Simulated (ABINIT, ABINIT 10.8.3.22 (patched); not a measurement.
## A GW run on MgS (F-43m) in ABINIT, with inputs changed

A base run on MgS (F-43m), then changed inputs.

Main program and level: ABINIT 10.8.3.22 (patched build); LDA and many-body steps on it, plane waves.

**1. The structure**

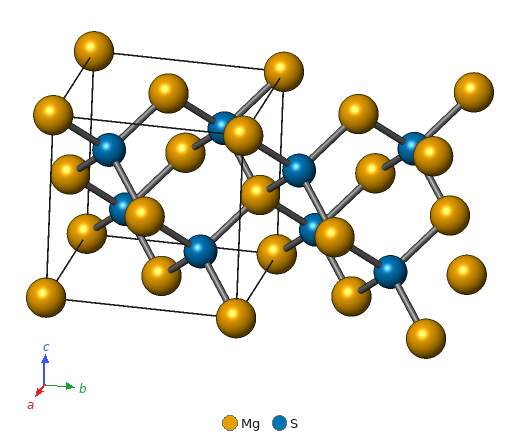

The cell as given, slightly off an axis (magnesium orange, sulfur blue). 1×2×1 cells are drawn. This picture shows the conventional cell, with its axes. Bonds to atoms that aren't drawn are left out. Some periodic images of atoms are drawn too.

The cell and positions are those that the Materials Project relaxed with its own functionals (PBE, PBE+U or r2SCAN), kept fixed. This is not the form that MgS usually takes at ambient conditions.

**2. Screening, 4×4×4 mesh, 42 bands, screening to 122.5 eV**

This step: ABINIT 10.8.3.22 (patched build); RPA screening on LDA, plane waves, norm-conserving pseudopotentials.

The RPA dielectric matrix is built and inverted for each q.

Input file run.abi:

```
acell 3*1.0 Angstrom
rprim 
  -0.000000000000 2.833120046800 2.833120046800
  2.833120046800 -0.000000000000 2.833120046800
  2.833120046800 2.833120046800 -0.000000000000
ntypat 2
znucl 12 16
natom 2
typat 1 2
xred 
  0.000000000000 0.000000000000 0.000000000000
  0.750000000000 0.750000000000 0.750000000000
pp_dirpath "pseudos"
pseudos "Mg.upf, S.upf"
ecut 38
ngkpt 4 4 4
nshiftk 1
shiftk 0 0 0
kptopt 1
chksymbreak 0
istwfk *1
occopt 1
irdwfk 1
optdriver 3
nband 42
ecuteps 4.5
inclvkb 2
awtr 1
symchi 1
indata_prefix "in"
outdata_prefix "out"
tmpdata_prefix "tmp"
```

Run with:

```bash
$ abinit run.abi > log
```

What it wrote:

```text
.Version 10.8.3.22 of ABINIT. v10.8.2 released Aug 2026.

 Symmetries : space group F-4 3 m (#216); Bravais cF (face-center cubic)
[... echo of the input left out ...]
== DATASET  1 ==================================================================
-   mpi_nproc: 1, omp_nthreads: -1 (-1 if OMP is not activated)

--- !DatasetInfo
iteration_state: {dtset: 1, }
dimensions: {natom: 2, nkpt: 8, mband: 42, nsppol: 1, nspinor: 1, nspden: 1, mpw: 3479, }
cutoff_energies: {ecut:  38.0, pawecutdg:  -1.0, }
electrons: {nelect:   1.60000000E+01, charge:   0.00000000E+00, occopt:   1.00000000E+00, tsmear:   1.00000000E-02, }

 SCREENING: Calculation of the susceptibility and dielectric matrices

 Based on a program developped by R.W. Godby, V. Olevano, G. Onida, and L. Reining.
 Incorporated in ABINIT by V. Olevano, G.-M. Rignanese, and M. Torrent.
.Using double precision arithmetic ; gwpc =  8

[... cell and pseudopotentials left out ...]
--------------------------------------------------------------------------------

 ==== K-mesh for the wavefunctions ====
 Number of points in the irreducible wedge :     8
[... list of points left out ...]
 Together with 24 symmetry operations and time-reversal symmetry
 yields    64 points in the full Brillouin Zone.

 ==== Q-mesh for the screening function ====
 Number of points in the irreducible wedge :     8
[... list of points left out ...]
 Together with 24 symmetry operations and time-reversal symmetry
 yields    64 points in the full Brillouin Zone.

 setmesh: FFT mesh size selected  =    27x   27x   27
          total number of points  =        19683

 vcoul_init : cutoff-mode = AUXILIARY_FUNCTION
 q-points for optical limit:   1
     1)      0.000010    0.000020    0.000030

- screening: taking advantage of time-reversal symmetry
- Maximum band index for partially occupied states nbvw = 8
- Remaining bands to be divided among processors   nbcw = 34
- Number of bands treated by each node ~34

 Number of electrons calculated from density =   16.0000; Expected =   16.0000
 average of density, n =  0.052131
 r_s =    1.6606
 omega_plasma =   22.0244 [eV]

 calculating chi0 at frequencies [eV] :
  1    0.000000E+00    0.000000E+00
  2    0.000000E+00    2.202444E+01

--------------------------------------------------------------------------------
  q-point number  1        q = ( 0.000000, 0.000000, 0.000000) [r.l.u.]
--------------------------------------------------------------------------------
[... chi0 elements left out ...]
 For q-point:  0.000010 0.000020 0.000030
  dielectric constant =   4.3681
  dielectric constant without local fields =   5.1463

  Average fulfillment of the sum rule on Im[epsilon] for q-point    1 :     40.27  [%]
[... wings left out ...]
  q-point number  2        q = ( 0.250000, 0.000000, 0.000000) [r.l.u.]
--------------------------------------------------------------------------------
[... chi0 elements left out ...]
  Average fulfillment of the sum rule on Im[epsilon] for q-point    2 :     51.38  [%]

 [... 6 further q-points ...]
```

Wall time 13 s (1 MPI rank of Arm Neoverse V2, shared host); peak memory 0.19 GiB.

This step gave:

```yaml
eps_infinity_with_local_fields_on_this_mesh_along_the_program_s_q_direction: 4.368
the_same_without_local_fields: 5.146
plasma_frequency: 22.02 eV
plane_waves_in_the_screening_matrix: 137
```

Local fields lower ε∞ by 15 %. On a Γ-centred mesh this coarse the value itself is usually too large, while a short band sum pulls it down.

**3. Base**

The self-energy is evaluated for the states that the input lists, and the levels follow from it, in one-shot runs by the linearised quasiparticle equation.

This step: G0W0 on LDA, plane waves, norm-conserving pseudopotentials.

Changes to run.abi since step 2:

```diff
@@ -23,8 +23,15 @@
 irdwfk 1
-optdriver 3
+optdriver 4
 nband 42
+gwcalctyp 0
+ecutsigx 38
+symsigma 1
+nkptgw 1
+kptgw 
+  0.0000000000 0.0000000000 0.0000000000
+bdgw 
+  6 12
 ecuteps 4.5
-inclvkb 2
-awtr 1
-symchi 1
+irdscr 1
+ppmodel 1
 indata_prefix "in"
```

Run with:

```bash
$ abinit run.abi > log
```

What it wrote:

```text
.Version 10.8.3.22 of ABINIT. v10.8.2 released Aug 2026.

 Symmetries : space group F-4 3 m (#216); Bravais cF (face-center cubic)
[... echo of the input left out ...]
== DATASET  1 ==================================================================
-   mpi_nproc: 1, omp_nthreads: -1 (-1 if OMP is not activated)

--- !DatasetInfo
iteration_state: {dtset: 1, }
dimensions: {natom: 2, nkpt: 8, mband: 42, nsppol: 1, nspinor: 1, nspden: 1, mpw: 3479, }
cutoff_energies: {ecut:  38.0, pawecutdg:  -1.0, }
electrons: {nelect:   1.60000000E+01, charge:   0.00000000E+00, occopt:   1.00000000E+00, tsmear:   1.00000000E-02, }

 SIGMA: Calculation of the GW corrections

 Based on a program developped by R.W. Godby, V. Olevano, G. Onida, and L. Reining.
 Incorporated in ABINIT by V. Olevano, G.-M. Rignanese, and M. Torrent.
.Using double precision arithmetic ; gwpc =  8

[... cell and pseudopotentials left out ...]
--------------------------------------------------------------------------------

 ==== K-mesh for the wavefunctions ====
 Number of points in the irreducible wedge :     8
[... list of points left out ...]
 Together with 24 symmetry operations and time-reversal symmetry
 yields    64 points in the full Brillouin Zone.

 ==== Q-mesh for screening function ====
 Number of points in the irreducible wedge :     8
[... list of points left out ...]
 Together with 24 symmetry operations and time-reversal symmetry
 yields    64 points in the full Brillouin Zone.

 vcoul_init : cutoff-mode = AUXILIARY_FUNCTION
 q-points for optical limit:   1
     1)      0.000010    0.000020    0.000030
 setmesh: FFT mesh size selected  =    45x   45x   45
          total number of points  =        91125

 Number of electrons calculated from density =   16.0000; Expected =   16.0000
 average of density, n =  0.052131
 r_s =    1.6606
 omega_plasma =   22.0244 [eV]

 === KS Band Gaps ===
  >>>> For spin  1
   Minimum direct gap =   3.1654 [eV], located at k-point      :   0.0000  0.0000  0.0000
   Fundamental gap    =   3.1654 [eV], Top of valence bands at :   0.0000  0.0000  0.0000
                                       Bottom of conduction at :   0.0000  0.0000  0.0000
 SIGMA fundamental parameters:
 PLASMON POLE MODEL  1
 number of plane-waves for SigmaX                 3479
 number of plane-waves for SigmaC and W            137
 number of plane-waves for wavefunctions          3479
 number of bands                                    42
 number of independent spin polarizations            1
 number of spinorial components                      1
 number of k-points in IBZ                           8
 number of q-points in IBZ                           8
 number of symmetry operations                      24
 number of k-points in BZ                           64
 number of q-points in BZ                           64
 number of frequencies for dSigma/dE                 9
 frequency step for dSigma/dE [eV]                0.25
 number of omega for Sigma on real axis              0
 max omega for Sigma on real axis  [eV]           0.00
 zcut for avoiding poles [eV]                     0.10

 EPSILON^-1 parameters (SCR file):
 dimension of the eps^-1 matrix on file            137
 dimension of the eps^-1 matrix used               137
 number of plane-waves for wavefunctions          3479
 number of bands                                    42
 number of q-points in IBZ                           8
 number of frequencies                               2
 number of real frequencies                          1
 number of imag frequencies                          1

 matrix elements of self-energy operator (all in [eV])

 Perturbative Calculation

--- !SelfEnergy_ee
iteration_state: {dtset: 1, }
kpoint     : [   0.000,    0.000,    0.000, ]
spin       : 1
KS_gap     :    3.165
QP_gap     :    4.932
Delta_QP_KS:    1.767
data: !SigmaeeData |
     Band     E0 <VxcDFT>   SigX SigC(E0)      Z dSigC/dE  Sig(E)    E-E0       E
        6   1.305 -12.870 -16.221   2.211   0.779  -0.283 -13.759  -0.889   0.416
        7   1.305 -12.870 -16.221   2.211   0.779  -0.283 -13.759  -0.889   0.416
        8   1.305 -12.870 -16.221   2.211   0.779  -0.283 -13.759  -0.889   0.416
        9   4.470  -9.360  -5.069  -3.216   0.817  -0.224  -8.481   0.878   5.348
       10   9.041 -10.175  -4.841  -3.623   0.809  -0.236  -8.791   1.383  10.425
       11   9.041 -10.175  -4.841  -3.623   0.809  -0.236  -8.791   1.383  10.425
       12   9.041 -10.175  -4.841  -3.623   0.809  -0.236  -8.791   1.383  10.425

== END DATASET(S) ==============================================================
================================================================================

 -outvars: echo values of variables after computation  --------
           etotal      0.0000000000E+00
            nband          42
             nkpt           8
          spgroup         216
 [... the other variables as echoed above ...]

 Calculation completed.
```

It took 3.9 s on 1 MPI rank; peak memory 0.22 GiB.

Numbers from this step:

```
G0W0 gap on the points computed              : 4.932 eV
starting gap on the mesh                     : 3.165 eV
k of the valence top                         : 0, 0, 0
k of the conduction bottom                   : 0, 0, 0
Z at the valence top                         : 0.779
Z at the conduction bottom                   : 0.817
least direct G0W0 gap on the computed points : 4.932 eV
```

The gap on the mesh goes from 3.17 eV to 4.93 eV, a correction of +1.77 eV.

**4. Coulomb singularity**

Changes to run.abi since step 3:

```diff
@@ -36,2 +36,3 @@
 ppmodel 1
+gw_icutcoul 7
 indata_prefix "in"
```

Run with:

```bash
$ abinit run.abi > log
```

What it wrote:

```text
.Version 10.8.3.22 of ABINIT. v10.8.2 released Aug 2026.

 Symmetries : space group F-4 3 m (#216); Bravais cF (face-center cubic)
[... echo of the input left out ...]
== DATASET  1 ==================================================================
-   mpi_nproc: 1, omp_nthreads: -1 (-1 if OMP is not activated)

--- !DatasetInfo
iteration_state: {dtset: 1, }
dimensions: {natom: 2, nkpt: 8, mband: 42, nsppol: 1, nspinor: 1, nspden: 1, mpw: 3479, }
cutoff_energies: {ecut:  38.0, pawecutdg:  -1.0, }
electrons: {nelect:   1.60000000E+01, charge:   0.00000000E+00, occopt:   1.00000000E+00, tsmear:   1.00000000E-02, }

 SIGMA: Calculation of the GW corrections

 Based on a program developped by R.W. Godby, V. Olevano, G. Onida, and L. Reining.
 Incorporated in ABINIT by V. Olevano, G.-M. Rignanese, and M. Torrent.
.Using double precision arithmetic ; gwpc =  8

[... cell and pseudopotentials left out ...]
--------------------------------------------------------------------------------

 ==== K-mesh for the wavefunctions ====
 Number of points in the irreducible wedge :     8
[... list of points left out ...]
 Together with 24 symmetry operations and time-reversal symmetry
 yields    64 points in the full Brillouin Zone.

 ==== Q-mesh for screening function ====
 Number of points in the irreducible wedge :     8
[... list of points left out ...]
 Together with 24 symmetry operations and time-reversal symmetry
 yields    64 points in the full Brillouin Zone.

 vcoul_init : cutoff-mode = AUX_GB
 q-points for optical limit:   1
     1)      0.000010    0.000020    0.000030
 setmesh: FFT mesh size selected  =    45x   45x   45
          total number of points  =        91125

 Number of electrons calculated from density =   16.0000; Expected =   16.0000
[...]
number of q-points in BZ                           64
 number of frequencies for dSigma/dE                 9
 frequency step for dSigma/dE [eV]                0.25
 number of omega for Sigma on real axis              0
 max omega for Sigma on real axis  [eV]           0.00
 zcut for avoiding poles [eV]                     0.10

 EPSILON^-1 parameters (SCR file):
 dimension of the eps^-1 matrix on file            137
 dimension of the eps^-1 matrix used               137
 number of plane-waves for wavefunctions          3479
 number of bands                                    42
 number of q-points in IBZ                           8
 number of frequencies                               2
 number of real frequencies                          1
 number of imag frequencies                          1

 matrix elements of self-energy operator (all in [eV])

 Perturbative Calculation

--- !SelfEnergy_ee
iteration_state: {dtset: 1, }
kpoint     : [   0.000,    0.000,    0.000, ]
spin       : 1
KS_gap     :    3.165
QP_gap     :    4.938
Delta_QP_KS:    1.773
data: !SigmaeeData |
     Band     E0 <VxcDFT>   SigX SigC(E0)      Z dSigC/dE  Sig(E)    E-E0       E
        6   1.305 -12.870 -16.268   2.229   0.779  -0.284 -13.780  -0.910   0.394
        7   1.305 -12.870 -16.268   2.229   0.779  -0.284 -13.780  -0.910   0.394
        8   1.305 -12.870 -16.268   2.229   0.779  -0.284 -13.780  -0.910   0.394
        9   4.470  -9.360  -5.069  -3.234   0.816  -0.225  -8.497   0.863   5.333
       10   9.041 -10.175  -4.841  -3.641   0.808  -0.238  -8.807   1.368  10.409
       11   9.041 -10.175  -4.841  -3.641   0.808  -0.238  -8.807   1.368  10.409
       12   9.041 -10.175  -4.841  -3.641   0.808  -0.238  -8.807   1.368  10.409

== END DATASET(S) ==============================================================
================================================================================

 -outvars: echo values of variables after computation  --------
           etotal      0.0000000000E+00
            nband          42
             nkpt           8
          spgroup         216
 [... the other variables as echoed above ...]

 Calculation completed.
```

It took 3.8 s on 1 MPI rank; peak memory 0.22 GiB.

Numbers from this step:

- G0W0 gap on the points computed: 4.939 eV
- starting gap on the mesh: 3.165 eV
- k of the valence top: 0, 0, 0
- k of the conduction bottom: 0, 0, 0
- Z at the valence top: 0.779
- Z at the conduction bottom: 0.816
- least direct G0W0 gap on the computed points: 4.939 eV

Against G0W0 in ABINIT (4×4×4 mesh, 42 bands, screening to 122.5 eV, Godby-Needs plasmon pole), the gap moves by +0.007 eV.

**5. Side by side**

Times are wall times on 1 MPI rank of Arm Neoverse V2, shared host, good to a factor of about two. A run's time includes the screening step that it read.

```
                run   mesh  bands  screening cutoff (eV)  DFT gap (eV)  gap on the mesh (eV)  direct (eV)  ε∞ used  time
               base  4×4×4     42                  122.5         3.165                 4.932        4.932     4.37  17 s
Coulomb singularity  4×4×4     42                  122.5         3.165                 4.939        4.939     4.37  17 s
```

**6. What came out**

| Item | Value |
| --- | --- |
| base | 4.932 eV |
| Coulomb singularity | 4.939 eV |
| known limits | not at the basis limit; coarse k mesh |

What this shows: Coulomb singularity: +0.007 eV against base (keys changed: gw_icutcoul). Bands and cutoff are finite, so the gap is not at the basis limit. The miss can reach some tenths of an eV and take either sign; the mesh is an error of its own. In the G0W0 runs levels were corrected at 1 k point alone, so a gap called «on the mesh» is the least over those, and an edge elsewhere would be missed. The 4×4×4 mesh is coarse for this cell, which bears on the long-range parts of exchange and screening.

[Paths, hosts, dates, memory and timing lines, banners, echoed tables and standing remarks are left out of the program output.]

[Logs are printed without paths, hosts, clocks, repeated set-up lines and the standing remarks that a program may print on its own settings, such as how far it seeks lower states.]

[Runs of the session that timed out or met a known fault of the program may be left out.]

[Hosts, paths, dates, database ids (printed as entryN), source tags and the programs' standing remarks are cut or masked in the printed files.]

[G0W0 gaps are taken among the corrected bands and points alone; a level outside them can change the order at an edge.]

[Where the unnamed code stands beside ABINIT at settings called matched, ABINIT's density can come from a denser mesh and the files from another edition; pairs whose starting gaps differed by over 0.03 eV were left out, so agreement reads better than it is.]
